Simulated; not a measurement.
## The gap of ZrSe2 (P-3m1): a ladder of methods and an error budget

Wanted: the gap of ZrSe2 (P-3m1) by functionals, hybrids and G0W0, carried to the basis limit, with what remains uncertain.

Program: an electronic-structure code. Level of theory: density functionals, hybrids, G0W0, plane waves, PAW. Results are calculated unless marked as measured.

**What was measured.**

- Gap 1.2 eV: fundamental indirect gap, quoted from earlier experiment; bulk crystal (quoted in “Stress-Tuned Optical Transitions in Layered 1T-MX2 (M= Hf, Zr, Sn; X= S, Se) Crystals”, 2022, arxiv:2210.12074).

This is a report of a sequence of runs, with most program output left out.

In doubt: masses and optical values from hybrid runs of this build are listed as unsure (step 12), which bears on the screening that GW takes from such a start.

## Step 1: The starting structure

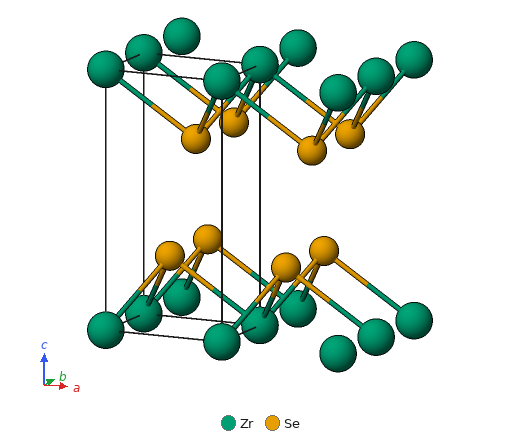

The cell as given, slightly off an axis (zirconium teal, selenium orange). 2×2×1 cells are drawn. Bonds to atoms that aren't drawn are left out. Some periodic images of atoms are drawn too.

Geometry: measured lattice cell, ions relaxed with PBE; the structure entry is the Materials Project's. The runs that relaxed it are not among those shown.

## Step 2: PBE bands

The cheap functional maps the bands first; the places of the edges decide which points the dearer methods must see.

This step: DFT, PBE, plane waves, PAW; PAW set soft_1.

input.yaml reads:

```yaml
crystal:
  lattice:
    - [3.766, 0.0, 0.0]
    - [-1.883, 3.261452, 0.0]
    - [0.0, 0.0, 6.15]
  atoms:
    - { symbol: Zr, position: [0.0, 0.0, 0.0] }
    - { symbol: Se, position: [0.6666666667, 0.3333333333, 0.7419461872] }
    - { symbol: Se, position: [0.3333333333, 0.6666666667, 0.2580538128] }
kpoints:
  mp_grid: { grid: [12, 12, 4] }
  band_path:
    path:
      - [[0.0, 0.0, 0.0], [0.49999998, 3.0e-08, 0.0], [0.33333332, 0.33333337, 0.0], [0.0, 0.0, 0.0], [0.0, 0.0, 0.5], [0.49999998, 3.0e-08, 0.5], [0.33333332, 0.33333337, 0.5], [0.0, 0.0, 0.5]]
      - [[0.49999998, 3.0e-08, 0.5], [0.49999998, 3.0e-08, 0.0]]
      - [[0.33333332, 0.33333337, 0.5], [0.33333332, 0.33333337, 0.0]]
    npoints: 10
hamiltonian:
  xc: pbe
  pseudopotentials: { kind: paw, paw: { folder: soft_1 } }
scf:
  occupations: { method: fermi_dirac, width: 0.02 }
  n_extra_bands: 5
output:
  eigenvalues: true
  write_density: true
  write_potential: true
  elf: true
  volumetric_format: npy
```

Command:

```bash
dft run input.yaml --threads 3 --pin off --max-ram 92160MiB --backend cuda --events-out ev --progress --plain --runs-dir out --devices 1 --max-vram 13GiB
```

Elapsed: 8.3 s, on 1 × NVIDIA H100 80GB HBM3 (shared by 6 runs) with 3 threads of AMD EPYC 7R13 (Zen 3), shared host; peak memory 0.94 GiB; 6 s of CPU time.

Numbers from this step:

| Property | Result |
| --- | --- |
| filled bands | 22 |
| gap | 0.2121 eV |
| valence top at | Γ |
| conduction bottom at | L |
| least direct gap | 1.044 eV |

The gap is indirect, with the least direct gap 0.83 eV higher.

The electronic bands at the labelled points (eV, zero at the top of the highest nominally filled band):

```csv
point,band 19,band 20,band 21,band 22,band 23,band 24,band 25,band 26
Γ,-2.65,-0.03,-0.03,0.00,1.04,1.04,1.40,4.14
M,-2.79,-2.48,-2.29,-1.39,0.43,2.57,2.95,4.74
K,-3.64,-2.40,-2.40,-1.80,1.78,2.58,2.58,4.00
Γ,-2.65,-0.03,-0.03,0.00,1.04,1.04,1.40,4.14
A,-2.59,-2.27,-0.24,-0.24,1.01,1.01,1.85,4.60
L,-2.69,-2.65,-1.01,-1.00,0.21,2.56,2.93,4.33
H,-3.37,-2.53,-2.09,-2.09,1.83,2.10,2.10,4.90
A,-2.59,-2.27,-0.24,-0.24,1.01,1.01,1.85,4.60
jump to L,-2.69,-2.65,-1.01,-1.00,0.21,2.56,2.93,4.33
M,-2.79,-2.48,-2.29,-1.39,0.43,2.57,2.95,4.74
jump to H,-3.37,-2.53,-2.09,-2.09,1.83,2.10,2.10,4.90
K,-3.64,-2.40,-2.40,-1.80,1.78,2.58,2.58,4.00
```

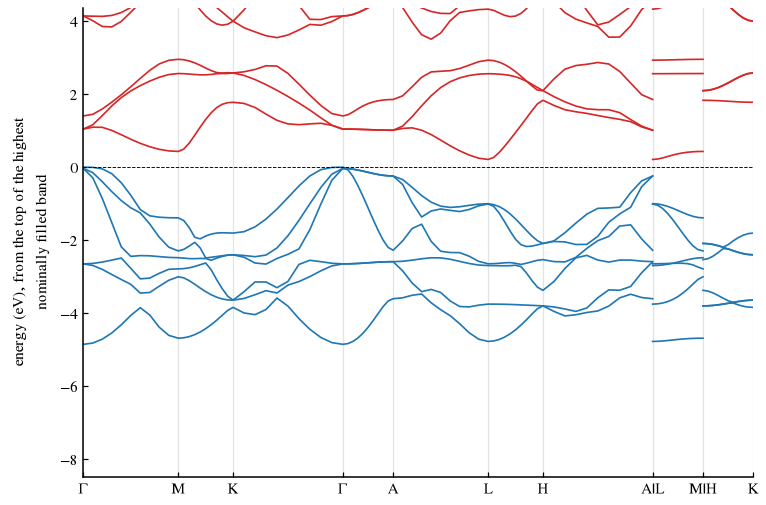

Electronic bands along the path; lines of filled and empty bands in two colours.

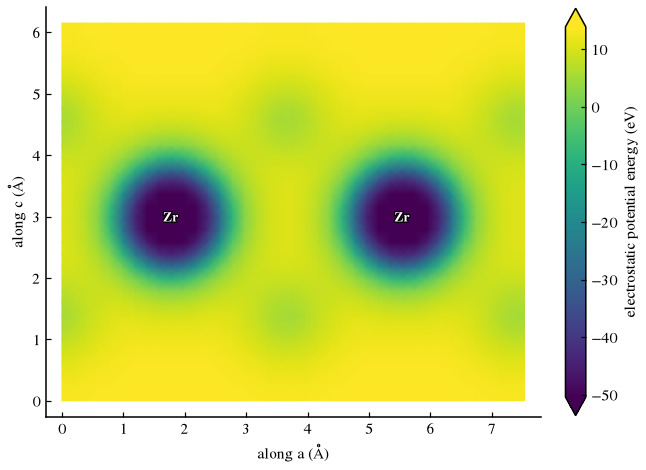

Electrostatic potential energy in the ac plane at fractional y = 0.000, with atoms of Zr within 0.2 Å of it. With pseudopotentials it is smooth inside the atoms' cores, unlike the true potential. The map starts off the cell's origin, so that atoms lie inside it.

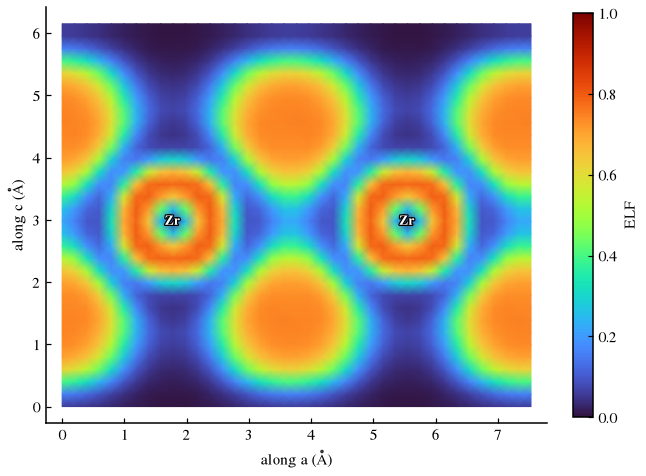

ELF in the ac plane at fractional y = 0.000, with atoms of Zr within 0.2 Å of it. It is the smooth field of the valence electrons, not physical close to the nuclei. The map starts off the cell's origin, so that atoms lie inside it.

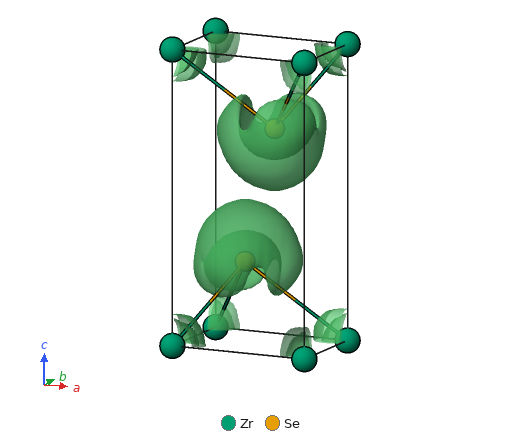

Surface of ELF = 0.77. Bonds to atoms that aren't drawn are left out.

## Step 3: LDA

Another semilocal functional, at almost no cost, to see the spread among them.

This step: DFT, LDA, plane waves, PAW; PAW set soft_1.

input.yaml, the sections that differ from step 2:

```yaml
kpoints:
  mp_grid: { grid: [12, 12, 4] }
  band_path:
    path:
      - [0.0, 0.0, 0.0]
      - [0.49999998, 3.0e-08, 0.0]
      - [0.33333332, 0.33333337, 0.0]
      - [0.0, 0.0, 0.5]
      - [0.49999998, 3.0e-08, 0.5]
      - [0.33333332, 0.33333337, 0.5]
    npoints: 1
hamiltonian:
  xc: lda
  pseudopotentials: { kind: paw, paw: { folder: soft_1 }, xc_functional: pbe }
scf:
  occupations: { method: fixed }
  n_extra_bands: 5
# crystal, output: as in step 2
```

Wall time 7.9 s (1 × NVIDIA H100 80GB HBM3 (shared by 6 runs) with 3 threads); peak memory 0.94 GiB; 4.9 s of CPU time.

This step gave:

| Quantity | Value |
| --- | --- |
| gap | 0.1312 eV |
| valence top at | Γ |
| conduction bottom at | L |
| least direct gap | 0.9714 eV |

The gap stands −0.08 eV against PBE.

## Step 4: PBE+SOC

The many-body steps leave out spin-orbit coupling, so its effect is taken from a two-component run, with twice the bands.

This step: DFT, PBE with spin-orbit coupling, plane waves, PAW; PAW set soft_1.

Edit input.yaml of step 3 so:

```diff
@@ -21,7 +21,10 @@
 hamiltonian:
-  xc: lda
-  pseudopotentials: { kind: paw, paw: { folder: soft_1 }, xc_functional: pbe }
+  xc: pbe
+  pseudopotentials: { kind: paw_fr, paw: { folder: soft_1 } }
 scf:
-  occupations: { method: fixed }
-  n_extra_bands: 5
+  occupations: { method: fermi_dirac, width: 0.02 }
+  n_extra_bands: 10
+magnetization:
+  noncollinear: true
+  spin_orbit: true
 output:
```

It took 16 s on 1 × NVIDIA H100 80GB HBM3 (shared by 6 runs) with 3 threads; peak memory 1.1 GiB; 31 s of CPU time.

Numbers from this step:

```yaml
gap: 0.07008 eV
valence_top_at: Γ
conduction_bottom_at: L
least_direct_gap: 0.8934 eV
```

The gap stands −0.14 eV against PBE.

## Step 5: HSE06

HSE06 mixes in a quarter of exact exchange at short range. Exchange couples all pairs of k points, which makes a full band path dear, so levels are read on the mesh and at chosen points.

This step: DFT, HSE06, plane waves, PAW; PAW set soft_1.

input.yaml reads:

```yaml
crystal:
  lattice:
    - [3.766, 0.0, 0.0]
    - [-1.883, 3.261452, 0.0]
    - [0.0, 0.0, 6.15]
  atoms:
    - { symbol: Zr, position: [0.0, 0.0, 0.0] }
    - { symbol: Se, position: [0.6666666667, 0.3333333333, 0.7419461872] }
    - { symbol: Se, position: [0.3333333333, 0.6666666667, 0.2580538128] }
kpoints:
  mp_grid: { grid: [6, 6, 2] }
  band_path:
    path:
      - [0.0, 0.0, 0.0]
      - [0.49999998, 3.0e-08, 0.0]
      - [0.33333332, 0.33333337, 0.0]
      - [0.0, 0.0, 0.5]
      - [0.49999998, 3.0e-08, 0.5]
      - [0.33333332, 0.33333337, 0.5]
    npoints: 1
hamiltonian:
  xc: hse06
  pseudopotentials: { kind: paw, paw: { folder: soft_1 } }
scf:
  occupations: { method: fixed }
  n_extra_bands: 5
output:
  eigenvalues: true
```

It took 18 s on 1 × NVIDIA H100 80GB HBM3 (shared by 6 runs) with 3 threads; peak memory 1.3 GiB.

This step gave:

```
gap                  : 0.8483 eV
valence top at       : Γ
conduction bottom at : L
least direct gap     : 1.777 eV
```

The gap stands +0.64 eV against PBE.

## Step 6: PBE0

PBE0 differs from HSE06 by long-range exchange, so the pair shows what that tail is worth.

This step: DFT, PBE0, plane waves, PAW; PAW set soft_1.

Edit input.yaml of step 5 so:

```diff
@@ -21,3 +21,3 @@
 hamiltonian:
-  xc: hse06
+  xc: pbe0
   pseudopotentials: { kind: paw, paw: { folder: soft_1 } }
@@ -28 +28,5 @@
   eigenvalues: true
+  write_density: true
+  write_potential: true
+  elf: true
+  volumetric_format: npy
```

The job ended after 23 s (1 × NVIDIA H100 80GB HBM3 (shared by 6 runs) with 3 threads; peak memory 1.3 GiB; 23 s of CPU time).

Numbers from this step:

```
gap                  : 1.506 eV
valence top at       : Γ
conduction bottom at : L
least direct gap     : 2.439 eV
```

The gap stands +1.29 eV against PBE.

## Step 7: Dielectric tensor

The response to a uniform field gives ε∞, a yardstick for the screening that GW builds on its mesh.

This step: dielectric response by perturbation theory, PBE, plane waves, PAW; PAW set soft_1.

input.yaml reads:

```yaml
crystal:
  lattice:
    - [3.766, 0.0, 0.0]
    - [-1.883, 3.261452, 0.0]
    - [0.0, 0.0, 6.15]
  atoms:
    - { symbol: Zr, position: [0.0, 0.0, 0.0] }
    - { symbol: Se, position: [0.6666666667, 0.3333333333, 0.7419461872] }
    - { symbol: Se, position: [0.3333333333, 0.6666666667, 0.2580538128] }
kpoints:
  mp_grid: { grid: [6, 6, 4] }
hamiltonian:
  xc: pbe
  pseudopotentials: { kind: paw, paw: { folder: soft_1 } }
scf:
  occupations: { method: fixed }
dielectric: {}
```

Wall time 2.1 min (1 × NVIDIA H100 80GB HBM3 (shared by 6 runs) with 3 threads); peak memory 4.6 GiB; 3.7 min of CPU time.

Numbers from this step:

| Quantity | Value |
| --- | --- |
| stated error of ε∞ | 0.13 |

One over ε∞ averages 0.08, well under the quarter of exact exchange in PBE0, which by this rule of thumb may open the gap too far, though a start with so narrow a gap overstates ε∞.

High-frequency dielectric tensor:

```
16.50  0.00  0.00
 0.00 16.50  0.00
 0.00  0.00  8.22
```

## Step 8: G0W0, 6×6×4 mesh, 79 empty bands, screening to 60 eV, PAW set soft_1 files

Now the one-shot GW correction: screening in the RPA, then the self-energy of the levels asked for. This step takes PAW set soft_1 files.

This step: G0W0 on PBE, plane waves, PAW; PAW set soft_1.

Edit input.yaml of step 7 so:

```diff
@@ -16,2 +16,7 @@
   occupations: { method: fixed }
-dielectric: {}
+gw:
+  n_empty_bands: 79
+  ecut_chi: 60
+  qp_bands: [v2, c2]
+  qp_kpoints: band_edges
+  screening: { model: contour_deformation }
```

Elapsed: 22 s, on 1 × NVIDIA H100 80GB HBM3 (shared by 6 runs) with 3 threads; peak memory 1.1 GiB.

Numbers from this step:

```yaml
bands_summed: 101
rpa_eps_infinity_on_this_mesh_eigenvalues: 8.196, 23.38, 23.38
plane_waves_in_the_screening_matrix: 85
g0w0_gap_on_the_mesh: 0.7442 eV
k_of_the_valence_top: 0, 0, 0
k_of_the_conduction_bottom: 0, -0.5, -0.5
starting_gap_on_the_mesh: 0.1989 eV
least_direct_g0w0_gap_on_the_computed_points: 1.727 eV
```

The gap on the mesh goes from 0.20 eV to 0.74 eV, a correction of +0.55 eV. Between the two edge states, bare exchange in place of the xc potential would open the gap by 6.30 eV, and correlation takes back 5.76 eV.

## Step 9: G0W0, 6×6×4 mesh, 225 empty bands, screening to 120 eV, PAW set soft_1 files

Bands and screening cutoff are moved together, since each hides the error of the other.

Edit input.yaml of step 8 so:

```diff
@@ -17,4 +17,4 @@
 gw:
-  n_empty_bands: 79
-  ecut_chi: 60
+  n_empty_bands: 225
+  ecut_chi: 120
   qp_bands: [v2, c2]
```

Elapsed: 36 s, on 1 × NVIDIA H100 80GB HBM3 (shared by 6 runs) with 3 threads; peak memory 1.4 GiB; 59 s of CPU time.

Numbers from this step:

```
bands summed                                 : 247
RPA ε∞ on this mesh (eigenvalues)            : 8.177, 23.31, 23.31
plane waves in the screening matrix          : 233
G0W0 gap on the mesh                         : 0.8888 eV
k of the valence top                         : 0, 0, 0
k of the conduction bottom                   : 0, -0.5, -0.5
starting gap on the mesh                     : 0.1989 eV
least direct G0W0 gap on the computed points : 1.847 eV
```

Against the run with 6×6×4 mesh, 79 empty bands, screening to 60 eV, PAW set soft_1 files, the gap moves by +0.14 eV.

## Step 10: G0W0, 6×6×4 mesh, 485 empty bands, screening to 200 eV, PAW set soft_1 files

Edit input.yaml of step 9 so:

```diff
@@ -17,4 +17,4 @@
 gw:
-  n_empty_bands: 225
-  ecut_chi: 120
+  n_empty_bands: 485
+  ecut_chi: 200.0
   qp_bands: [v2, c2]
```

The job ended after 65 s (1 × NVIDIA H100 80GB HBM3 (shared by 6 runs) with 3 threads; peak memory 2.4 GiB; 2 min of CPU time).

This step gave:

```
bands summed                                 : 507
RPA ε∞ on this mesh (eigenvalues)            : 8.175, 23.29, 23.29
plane waves in the screening matrix          : 525
q-points in the mesh                         : 144
G0W0 gap on the mesh                         : 0.9461 eV
k of the valence top                         : 0, 0, 0
k of the conduction bottom                   : 0, -0.5, -0.5
starting gap on the mesh                     : 0.1989 eV
Z at the valence top                         : 0.7382
Z at the conduction bottom                   : 0.7327
least direct G0W0 gap on the computed points : 1.891 eV
```

Against the run with 6×6×4 mesh, 225 empty bands, screening to 120 eV, PAW set soft_1 files, the gap moves by +0.06 eV.

Limits: finite bands, cutoff and mesh; no spin-orbit coupling; coarse k mesh. v1 is the top filled band, c1 the lowest empty one. Levels before and after the correction, in eV, zero at the valence-band top of each column:

```csv
,conduction bottom,valence top
Kohn-Sham,0.20,0.00
G0W0,0.95,0.00
```

```csv
,level,occupation,energy (eV)
Kohn-Sham,Γ v2,2,-0.032
Kohn-Sham,Γ v1,2,0.000
Kohn-Sham,Γ c1-c2,0,1.028
Kohn-Sham,(0 -0.5 -0.5) v2,2,-1.010
Kohn-Sham,(0 -0.5 -0.5) v1,2,-0.999
Kohn-Sham,(0 -0.5 -0.5) c1,0,0.199
Kohn-Sham,(0 -0.5 -0.5) c2,0,2.544
G0W0,Γ v2,2,-0.034
G0W0,Γ v1,2,0.000
G0W0,Γ c1-c2,0,1.891
G0W0,(0 -0.5 -0.5) v2,2,-1.037
G0W0,(0 -0.5 -0.5) v1,2,-1.045
G0W0,(0 -0.5 -0.5) c1,0,0.946
G0W0,(0 -0.5 -0.5) c2,0,3.461
```

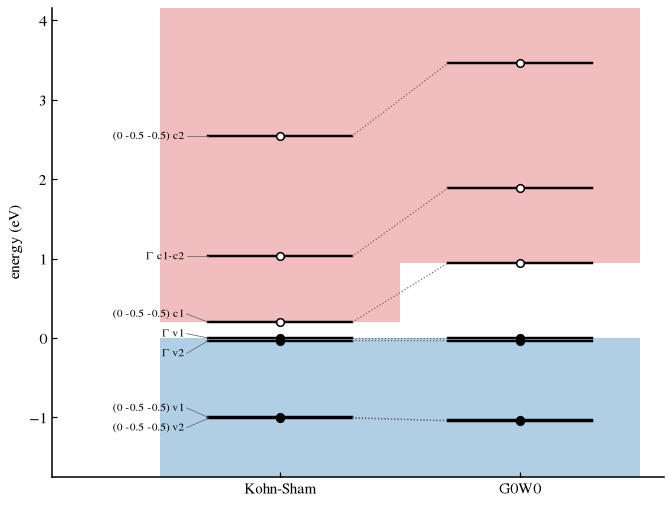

Levels before and after the correction. Shaded: valence and conduction bands. Filled marks are occupied levels, open marks empty ones.

How the two edges are built up, in eV (the quasiparticle level is the starting level plus Σx plus Σc less Vxc):

```csv
run,edge,start,Σx,Σc,Vxc,Z,QP
101 bands,valence top,8.84,-17.43,1.75,-15.63,0.74,8.79
101 bands,conduction bottom,9.04,-9.92,-4.01,-14.43,0.74,9.54
247 bands,valence top,8.84,-17.43,1.35,-15.63,0.74,8.39
247 bands,conduction bottom,9.04,-9.92,-4.26,-14.43,0.73,9.28
507 bands,valence top,8.84,-17.43,1.18,-15.63,0.74,8.22
507 bands,conduction bottom,9.04,-9.92,-4.38,-14.43,0.73,9.17
```

## Step 11: G0W0@PBE, 6×6×2 mesh, 225 empty bands, screening to 120 eV, PAW set soft_1 files

A second mesh at equal bands and cutoff isolates the sampling error. Bands and cutoff differ from the step before, so it is read against an earlier run that matches them.

Edit input.yaml of step 10 so:

```diff
@@ -10,3 +10,3 @@
 kpoints:
-  mp_grid: { grid: [6, 6, 4] }
+  mp_grid: { grid: [6, 6, 2] }
 hamiltonian:
@@ -17,4 +17,4 @@
 gw:
-  n_empty_bands: 485
-  ecut_chi: 200.0
+  n_empty_bands: 225
+  ecut_chi: 120
   qp_bands: [v2, c2]
```

The job ended after 22 s (1 × NVIDIA H100 80GB HBM3 (shared by 6 runs) with 3 threads; peak memory 1.3 GiB).

This step gave:

```
bands summed                                 : 247
RPA ε∞ on this mesh (eigenvalues)            : 9.190, 23.77, 23.77
plane waves in the screening matrix          : 233
G0W0 gap on the mesh                         : 0.8805 eV
k of the valence top                         : 0, 0, 0
k of the conduction bottom                   : 0, -0.5, -0.5
starting gap on the mesh                     : 0.1932 eV
least direct G0W0 gap on the computed points : 1.835 eV
```

Against the run with 6×6×4 mesh, 225 empty bands, screening to 120 eV, PAW set soft_1 files, the gap moves by −0.008 eV.

## Step 12: G0W0@HSE06, 6×6×4 mesh, 225 empty bands, screening to 120 eV, PAW set soft_1 files

One-shot GW remembers its start. Another functional's orbitals and levels show by how much.

This step: G0W0 on HSE06, plane waves, PAW; PAW set soft_1.

Edit input.yaml of step 11 so:

```diff
@@ -10,5 +10,5 @@
 kpoints:
-  mp_grid: { grid: [6, 6, 2] }
+  mp_grid: { grid: [6, 6, 4] }
 hamiltonian:
-  xc: pbe
+  xc: hse06
   pseudopotentials: { kind: paw, paw: { folder: soft_1 } }
```

Elapsed: 97 s, on 1 × NVIDIA H100 80GB HBM3 (shared by 6 runs) with 3 threads; peak memory 1.9 GiB.

Numbers from this step:

```
bands summed                                 : 247
RPA ε∞ on this mesh (eigenvalues)            : 5.753, 12.28, 12.28
plane waves in the screening matrix          : 233
G0W0 gap on the mesh                         : 1.074 eV
k of the valence top                         : 0, 0, 0
k of the conduction bottom                   : 0, -0.5, -0.5
starting gap on the mesh                     : 0.8447 eV
least direct G0W0 gap on the computed points : 2.031 eV
```

Against the run with 6×6×4 mesh, 225 empty bands, screening to 120 eV, PAW set soft_1 files on PBE, the gap moves by +0.19 eV, while the start moved by +0.65 eV.

## Step 13: G0W0@PBE, 6×6×4 mesh, 225 empty bands, screening to 120 eV, plasmon pole, PAW set soft_1 files

A plasmon pole stands in for the full frequency dependence of the screening; this run shows what that costs in accuracy.

This step: G0W0 on PBE, plane waves, PAW; PAW set soft_1.

Edit input.yaml of step 12 so:

```diff
@@ -12,3 +12,3 @@
 hamiltonian:
-  xc: hse06
+  xc: pbe
   pseudopotentials: { kind: paw, paw: { folder: soft_1 } }
@@ -21,2 +21,2 @@
   qp_kpoints: band_edges
-  screening: { model: contour_deformation }
+  screening: { model: godby_needs }
```

The job ended after 95 s (1 × NVIDIA H100 80GB HBM3 (shared by 6 runs) with 3 threads; peak memory 1.9 GiB).

This step gave:

- bands summed: 247
- plasmon-pole fit frequency: 28.34 eV
- RPA ε∞ on this mesh (eigenvalues): 8.177, 23.31, 23.31
- plane waves in the screening matrix: 233
- G0W0 gap on the mesh: 0.8290 eV
- k of the valence top: 0, 0, 0
- k of the conduction bottom: 0, -0.5, -0.5
- starting gap on the mesh: 0.1989 eV
- least direct G0W0 gap on the computed points: 1.822 eV

Against the run with 6×6×4 mesh, 225 empty bands, screening to 120 eV, PAW set soft_1 files, the gap moves by −0.06 eV.

(Continued in part 2 of 2.)

[Paths, hosts, dates, memory and timing lines, banners, echoed tables and standing remarks are left out of the program output.]

[Logs are printed without paths, hosts, clocks, repeated set-up lines and the standing remarks that a program may print on its own settings, such as how far it seeks lower states.]

[Runs of the session that timed out or met a known fault of the program may be left out.]

[Cells called generated may have been cut or substituted from an entry of the Crystallography Open Database or the Materials Project.]

[Hosts, paths, dates, database ids (printed as entryN), source tags and the programs' standing remarks are cut or masked in the printed files.]
